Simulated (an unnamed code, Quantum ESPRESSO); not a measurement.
## GaP: heat capacity C_V against temperature, fitted and tested on a withheld row

System: GaP, 1 Ga and 1 P in the cell, space group F-43m. Cell as run: a = 3.812, b = 3.812, c = 3.812 Å, angles 60.0, 60.0, 60.0°, 2 atoms.

Method: DFT LDA, scalar-relativistic, plane waves, JTH PAW pseudopotentials (Quantum ESPRESSO 7.5). Settings shared by all rows: cutoff 50 Ry, 8×8×8 k-mesh, fixed occupations, 4×4×4 q-mesh, acoustic sum rule “simple”, DOS mesh 14×14×14. QE JTH and the unnamed code, PseudoDojo differ by 0.7 cm⁻¹ in the root mean square and by 1.2 cm⁻¹ at most, 0.3 % of the highest mode compared (acoustic modes at Γ left out; ph.x's values are those before the sum rule); the two use different potentials, and the cell was not relaxed for the second set. These are harmonic frequencies at zero temperature: anharmonic shifts and linewidths and thermal expansion are left out. The unnamed code's log warns that force constants on this k mesh are to be taken as unconverged, an error that the frequencies of both programs share.

Harmonic thermodynamic functions per atom, summed over the density of states scaled to three modes an atom; melting is ignored.

Computed values, one withheld:

| temperature (K) | heat capacity C_V (J/mol-atom/K) |
| --- | --- |
| 0 | 0.00 |
| 50 | 4.70 |
| 100 | 10.82 |
| 200 | 18.59 |
| 300 | 21.66 |
| 400 | ? |
| 500 | 23.66 |
| 600 | 24.04 |
| 700 | 24.27 |
| 800 | 24.43 |
| 900 | 24.53 |
| 1000 | 24.61 |

**Question.** Fit the rows given and predict the heat capacity C_V at temperature = 400 K.

**Law.** At high temperature the harmonic heat capacity approaches 3R as C_V = 3R (1 − Θ²/20T² + b/T⁴), a parabola in 1/T², with Θ the second-moment Debye temperature. Only rows above 0.85 × 3R are used. In symbols, C_V = c0 + c1 w + c2 w², w = 10⁴/T², with heat capacity C_V in J/mol-atom/K.

**Fit.** Least squares on 7 rows gives c0 = 24.9393, c1 = -33.372 and c2 = 34.722.

| temperature (K) | w | computed | fit | computed − fit |
| --- | --- | --- | --- | --- |
| 300 | 0.11111 | 21.66 | 21.660 | 0.000 |
| 500 | 0.04 | 23.66 | 23.660 | 0.000 |
| 600 | 0.027778 | 24.04 | 24.039 | 0.001 |
| 700 | 0.020408 | 24.27 | 24.273 | -0.003 |
| 800 | 0.015625 | 24.43 | 24.426 | 0.004 |
| 900 | 0.012346 | 24.53 | 24.533 | -0.003 |
| 1000 | 0.01 | 24.61 | 24.609 | 0.001 |

The intercept, 24.94, stands against 3R = 24.94 J/(mol K). From the linear term, Θ = √(−20 × 10⁴ c1 / c0) = 517 K.

**Prediction.** At temperature = 400 K, w = 0.0625, so the law predicts 22.989 J/mol-atom/K. The computed value is 22.99 J/mol-atom/K, within one unit of its last digit of the prediction. The row lies between fitted rows, so this is an interpolation. The miss is of the size of the rounding of the printed values.

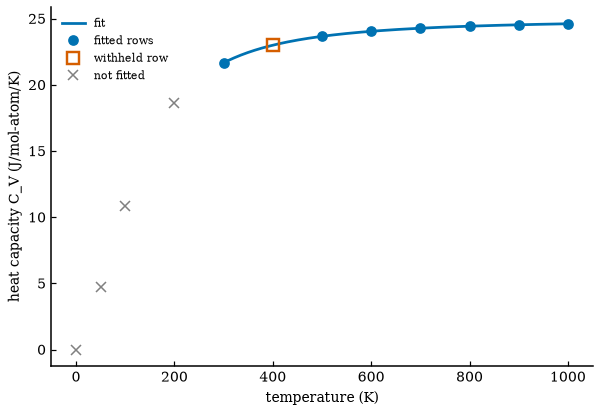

The rows, the fitted law and the withheld row.

Measured cost of this study's runs, whether or not they are used above (LDA, GaP, 2 atoms, k-mesh 8×8×8, cutoff 50 Ry), on shared hosts:

| program | run | q-mesh | hardware | wall time |
| --- | --- | --- | --- | --- |
| Quantum ESPRESSO's pw.x | SCF | – | 4 MPI ranks of Arm Neoverse V1 | 5.5 s |
| Quantum ESPRESSO's ph.x | phonons by linear response | 4×4×4 | 4 MPI ranks of Arm Neoverse V1 | 43 min |
| Quantum ESPRESSO's matdyn.x | phonon density of states | 4×4×4 | 1 thread of Arm Neoverse V1 | 3 s |

Each time is that of one step. Some steps read the files of earlier runs, which need not all be listed here.

[Hosts, paths, dates, database ids (printed as entryN), source tags and the programs' standing remarks are cut or masked in the printed files.]
